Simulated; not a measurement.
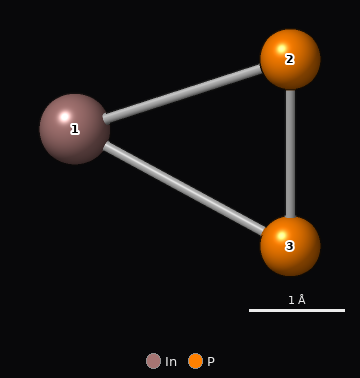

Figure 1. The starting structure (ball-and-stick view, seen at a tilt; atoms are numbered from 1 in the order of the input). Sticks mark near contacts.

**Molecular dynamics of InP₂ (charge −1)**

The run: molecular dynamics of InP₂, charge −1. Method and program: RKS r2SCAN-d4/def2-SVP.

The geometry comes from this level: r2SCAN-D4/def2-TZVPD. Figures and captions count atoms from 1; the log counts them from 0 in places.

## Input
```yaml
crystal:
  periodic: [false, false, false]
  atoms:
    - {symbol: In, position_ang: [0.685261, 1.417537, -0.437004]}
    - {symbol: P, position_ang: [0.172327, -1.186390, -0.523297]}
    - {symbol: P, position_ang: [-0.857588, -0.231147, 0.960300]}
basis:
  gaussian: {orbitals: def2-SVP}
total_charge: -1
hamiltonian: {xc: {name: r2SCAN}, dispersion: d4}
md: {timestep: 2 fs, n_steps: 15, ensemble: nvt_nose_hoover, temperature: 700, initial_velocities: maxwell_boltzmann, seed: 872}
scf: {omitted_lower_state_checks: [starts]}
```

Run on 4 threads of AMD EPYC, 31 GiB of memory available, shared host.

Launched with:
```bash
dft run in.yaml --threads 4 --pin off --events-out ev --progress --plain --max-ram 3916MiB
```

## Log
```
Functional definition: r2SCAN
  name "r2SCAN"
  cite "Furness, Kaplan, Ning, Perdew & Sun, J. Phys. Chem. Lett. 11, 8208 (2020) doi:10.1021/acs.jpclett.0c02405"
  cite "Furness, Kaplan, Ning, Perdew & Sun, J. Phys. Chem. Lett. 11, 9248 (2020) doi:10.1021/acs.jpclett.0c03077"
  parent r2scan
  parameter k0 = 0.174
  parameter k1 = 0.065
  parameter a1 = 4.9479
  exchange = r2scan_x(k0 = k0, k1 = k1, a1 = a1)
  correlation = r2scan_c
these checks for a lower state are left out or cut short: starts
730 factors; their error is unknown
mean field evaluation 1: about -23746.3933 eV, gradient 1.6e1 eV
mean field evaluation 2: about -23743.7343 eV, gradient 2.7e1 eV
mean field evaluation 4: about -23747.6270 eV, gradient 1.2e0 eV
mean field evaluation 8: about -23747.6223 eV, gradient 7.8e-3 eV
mean field evaluation 16: about -23747.6223 eV, gradient 3.0e-6 eV
mean field -23747.62233846 eV, -872.7090242220 hartree, gradient 3.0e-6 eV, S^2 0.000000; 0 other end points of the search recorded, 0 dependent functions left out
the calculation of the forces begins
reference -23747.62234717 eV, -872.7090245420 hartree; 26, 26 occupied and 36, 36 virtual orbitals, 730 factors
md step     0: t =     0.00 fs  T =   700.0 K  F+E_penalty+E_count = -23747.64792731 eV  E_kin = 0.090482 eV  conserved = -23747.55744531 eV  (27 SCF iters)
these checks for a lower state are left out or cut short: starts, cluster_reference, orbital_swaps, neighbouring_geometries, increment
730 factors; their error is unknown
mean field -23747.61750621 eV, -872.7088466398 hartree, gradient 7.9e-6 eV, S^2 0.000000; 0 other end points of the search recorded, 0 dependent functions left out
[... from here on the field's lines of each further geometry are left out, up to the last ...]
md step     1: t =     2.00 fs  T =   663.2 K  F+E_penalty+E_count = -23747.64309491 eV  E_kin = 0.085720 eV  conserved = -23747.55737529 eV  (33 SCF iters)
md step     2: t =     4.00 fs  T =   606.0 K  F+E_penalty+E_count = -23747.63560101 eV  E_kin = 0.078335 eV  conserved = -23747.55727099 eV  (33 SCF iters)
md step     3: t =     6.00 fs  T =   541.3 K  F+E_penalty+E_count = -23747.62710489 eV  E_kin = 0.069966 eV  conserved = -23747.55715541 eV  (33 SCF iters)
md step     4: t =     8.00 fs  T =   482.8 K  F+E_penalty+E_count = -23747.61942134 eV  E_kin = 0.062401 eV  conserved = -23747.55705854 eV  (32 SCF iters)
md step     5: t =    10.00 fs  T =   441.9 K  F+E_penalty+E_count = -23747.61405592 eV  E_kin = 0.057121 eV  conserved = -23747.55700824 eV  (33 SCF iters)
md step     6: t =    12.00 fs  T =   424.6 K  F+E_penalty+E_count = -23747.61178440 eV  E_kin = 0.054889 eV  conserved = -23747.55701806 eV  (33 SCF iters)
md step     7: t =    14.00 fs  T =   429.8 K  F+E_penalty+E_count = -23747.61244606 eV  E_kin = 0.055552 eV  conserved = -23747.55708238 eV  (33 SCF iters)
md step     8: t =    16.00 fs  T =   449.7 K  F+E_penalty+E_count = -23747.61502741 eV  E_kin = 0.058122 eV  conserved = -23747.55717915 eV  (33 SCF iters)
md step     9: t =    18.00 fs  T =   472.7 K  F+E_penalty+E_count = -23747.61799640 eV  E_kin = 0.061099 eV  conserved = -23747.55727877 eV  (33 SCF iters)
md step    10: t =    20.00 fs  T =   486.7 K  F+E_penalty+E_count = -23747.61975831 eV  E_kin = 0.062913 eV  conserved = -23747.55735379 eV  (33 SCF iters)
md step    11: t =    22.00 fs  T =   482.3 K  F+E_penalty+E_count = -23747.61908066 eV  E_kin = 0.062347 eV  conserved = -23747.55738742 eV  (34 SCF iters)
md step    12: t =    24.00 fs  T =   454.9 K  F+E_penalty+E_count = -23747.61536274 eV  E_kin = 0.058797 eV  conserved = -23747.55737628 eV  (33 SCF iters)
md step    13: t =    26.00 fs  T =   405.0 K  F+E_penalty+E_count = -23747.60870584 eV  E_kin = 0.052349 eV  conserved = -23747.55732706 eV  (32 SCF iters)
md step    14: t =    28.00 fs  T =   338.0 K  F+E_penalty+E_count = -23747.59981994 eV  E_kin = 0.043693 eV  conserved = -23747.55725214 eV  (32 SCF iters)
the calculation of the forces begins
reference -23747.56422419 eV, -872.7068885620 hartree; 26, 26 occupied and 36, 36 virtual orbitals, 730 factors
these checks for a lower state are left out or cut short: starts
730 factors; their error is unknown
mean field -23747.56421547 eV, -872.7068882413 hartree, gradient 1.3e-5 eV, S^2 0.000000; 0 other end points of the search recorded, 0 dependent functions left out
the calculation of the forces begins
reference -23747.56422419 eV, -872.7068885620 hartree; 26, 26 occupied and 36, 36 virtual orbitals, 730 factors
md step    15: t =    30.00 fs  T =   262.5 K  F+E_penalty+E_count = -23747.58983236 eV  E_kin = 0.033932 eV  conserved = -23747.55716695 eV  (15 SCF iters)
```

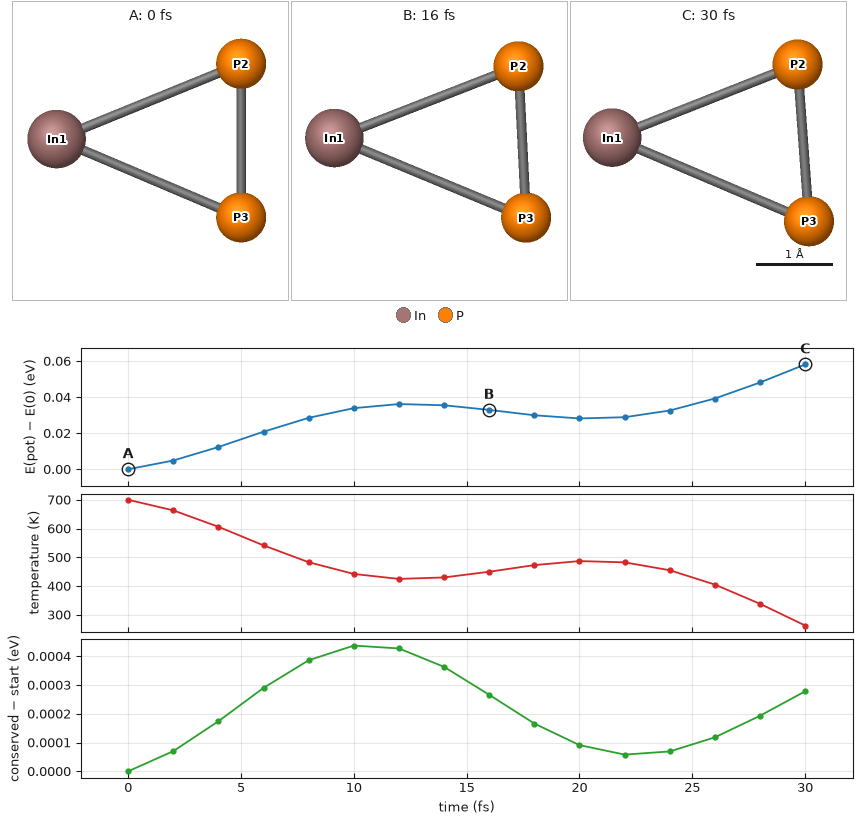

Figure 2. Frames of the molecular dynamics (ball-and-stick, seen on its broad side) above the curves, on which the letters mark them. The trajectory kept here has 16 frames over 30 fs. The temperature starts at 700 K, ranges from 263 to 700 K and averages 419 K over the second half. The potential energy ends 0.058 eV above its first value. The conserved quantity stays within 0.00044 eV. After an unweighted best fit of the last frame on the first, the root-mean-square displacement is 0.08 Å.

```
Total energy: -23747.58984108 eV, -872.7078299652 hartree
Atom 0 at     0.706404     1.435949    -0.457273 Å, force    -0.314975    -0.125683     0.341771 eV/Å
Atom 1 at     0.175747    -1.163249    -0.521173 Å, force    -0.391269    -0.016221     0.462042 eV/Å
Atom 2 at    -0.939383    -0.322539     1.033311 Å, force     0.706245     0.141904    -0.803813 eV/Å
Dipole moment:     0.246342     0.387525    -0.189802 e Å
Checks for a lower state left out: starts
```

## Trajectory as extended XYZ (Å, eV, eV/Å), 16 frames, from step=0 to step=15
```
3
Properties=species:S:1:pos:R:3:forces:R:3 step=0 time_fs=0.0 energy=-23747.64793 temperature=700.0
In    0.6853    1.4175   -0.4370    0.1310   0.2710  -0.0835
P     0.1723   -1.1864   -0.5233    0.1111  -0.2992  -0.2125
P    -0.8576   -0.2311    0.9603   -0.2420   0.0283   0.2961
3
Properties=species:S:1:pos:R:3:forces:R:3 step=1 time_fs=2.0 energy=-23747.64309 temperature=663.2
In    0.6867    1.4182   -0.4386    0.1062   0.2819  -0.0510
P     0.1694   -1.1788   -0.5178    0.2347  -0.4662  -0.4046
P    -0.8601   -0.2412    0.9606   -0.3409   0.1842   0.4557
3
Properties=species:S:1:pos:R:3:forces:R:3 step=2 time_fs=4.0 energy=-23747.63560 temperature=606.0
In    0.6882    1.4190   -0.4401    0.0804   0.2893  -0.0183
P     0.1668   -1.1719   -0.5129    0.3483  -0.6168  -0.5804
P    -0.8630   -0.2511    0.9615   -0.4286   0.3275   0.5987
3
Properties=species:S:1:pos:R:3:forces:R:3 step=3 time_fs=6.0 energy=-23747.62710 temperature=541.3
In    0.6897    1.4199   -0.4417    0.0532   0.2916   0.0147
P     0.1647   -1.1656   -0.5086    0.4425  -0.7418  -0.7262
P    -0.8665   -0.2605    0.9631   -0.4957   0.4502   0.7115
3
Properties=species:S:1:pos:R:3:forces:R:3 step=4 time_fs=8.0 energy=-23747.61942 temperature=482.8
In    0.6913    1.4208   -0.4433    0.0244   0.2874   0.0479
P     0.1631   -1.1604   -0.5053    0.5083  -0.8325  -0.8289
P    -0.8706   -0.2694    0.9656   -0.5327   0.5451   0.7810
3
Properties=species:S:1:pos:R:3:forces:R:3 step=5 time_fs=10.0 energy=-23747.61406 temperature=441.9
In    0.6928    1.4219   -0.4448   -0.0061   0.2758   0.0811
P     0.1621   -1.1561   -0.5030    0.5387  -0.8830  -0.8787
P    -0.8754   -0.2776    0.9690   -0.5326   0.6072   0.7976
3
Properties=species:S:1:pos:R:3:forces:R:3 step=6 time_fs=12.0 energy=-23747.61178 temperature=424.6
In    0.6944    1.4231   -0.4464   -0.0382   0.2564   0.1142
P     0.1618   -1.1530   -0.5018    0.5303  -0.8913  -0.8709
P    -0.8808   -0.2850    0.9735   -0.4921   0.6349   0.7567
3
Properties=species:S:1:pos:R:3:forces:R:3 step=7 time_fs=14.0 energy=-23747.61245 temperature=429.8
In    0.6959    1.4243   -0.4479   -0.0715   0.2293   0.1467
P     0.1621   -1.1509   -0.5016    0.4838  -0.8593  -0.8069
P    -0.8868   -0.2917    0.9789   -0.4123   0.6300   0.6602
3
Properties=species:S:1:pos:R:3:forces:R:3 step=8 time_fs=16.0 energy=-23747.61503 temperature=449.7
In    0.6974    1.4256   -0.4493   -0.1057   0.1952   0.1783
P     0.1631   -1.1500   -0.5025    0.4039  -0.7923  -0.6938
P    -0.8934   -0.2976    0.9852   -0.2982   0.5971   0.5155
3
Properties=species:S:1:pos:R:3:forces:R:3 step=9 time_fs=18.0 energy=-23747.61800 temperature=472.7
In    0.6989    1.4270   -0.4507   -0.1401   0.1553   0.2086
P     0.1646   -1.1500   -0.5043    0.2983  -0.6981  -0.5426
P    -0.9003   -0.3027    0.9920   -0.1581   0.5429   0.3340
3
Properties=species:S:1:pos:R:3:forces:R:3 step=10 time_fs=20.0 energy=-23747.61976 temperature=486.7
In    0.7003    1.4285   -0.4520   -0.1741   0.1108   0.2372
P     0.1664   -1.1509   -0.5067    0.1761  -0.5856  -0.3668
P    -0.9074   -0.3072    0.9994   -0.0020   0.4748   0.1296
3
Properties=species:S:1:pos:R:3:forces:R:3 step=11 time_fs=22.0 energy=-23747.61908 temperature=482.3
In    0.7017    1.4299   -0.4533   -0.2068   0.0634   0.2635
P     0.1684   -1.1525   -0.5096    0.0470  -0.4636  -0.1803
P    -0.9146   -0.3111    1.0068    0.1598   0.4002  -0.0832
3
Properties=species:S:1:pos:R:3:forces:R:3 step=12 time_fs=24.0 energy=-23747.61536 temperature=454.9
In    0.7030    1.4315   -0.4544   -0.2377   0.0146   0.2872
P     0.1706   -1.1547   -0.5127   -0.0803  -0.3398   0.0047
P    -0.9215   -0.3144    1.0142    0.3180   0.3253  -0.2919
3
Properties=species:S:1:pos:R:3:forces:R:3 step=13 time_fs=26.0 energy=-23747.60871 temperature=405.0
In    0.7042    1.4330   -0.4555   -0.2662  -0.0341   0.3082
P     0.1726   -1.1573   -0.5158   -0.1990  -0.2210   0.1780
P    -0.9281   -0.3174    1.0213    0.4653   0.2551  -0.4862
3
Properties=species:S:1:pos:R:3:forces:R:3 step=14 time_fs=28.0 energy=-23747.59982 temperature=338.0
In    0.7054    1.4345   -0.4564   -0.2921  -0.0812   0.3264
P     0.1743   -1.1602   -0.5187   -0.3039  -0.1119   0.3323
P    -0.9341   -0.3201    1.0277    0.5960   0.1932  -0.6587
3
Properties=species:S:1:pos:R:3:forces:R:3 step=15 time_fs=30.0 energy=-23747.58983 temperature=262.5
In    0.7064    1.4359   -0.4573   -0.3150  -0.1257   0.3418
P     0.1757   -1.1632   -0.5212   -0.3913  -0.0162   0.4620
P    -0.9394   -0.3225    1.0333    0.7062   0.1419  -0.8038
```

## Key numbers

```csv
quantity,value
outcome,finished
mean temperature over the second half,419 K
trajectory,"15 steps, 30 fs"
ensemble,nvt_nose_hoover
temperature in the input,700 K
time step,2 fs
potential energy (last step),−23747.5898 eV
mean-field energy (last step),−23747.5642 eV
dispersion energy (last step),−0.0256 eV
SCF solution under orbital rotations (last step),stable
largest force (length of the vector) (last step),1.079 eV/Å
wall time,8 s (CPU time 27 s)
peak memory,0.34 GiB
```

## Notes

So short a trajectory is not equilibrated. The temperature stays far from the 700 K of the thermostat over the second half: the run isn't equilibrated.
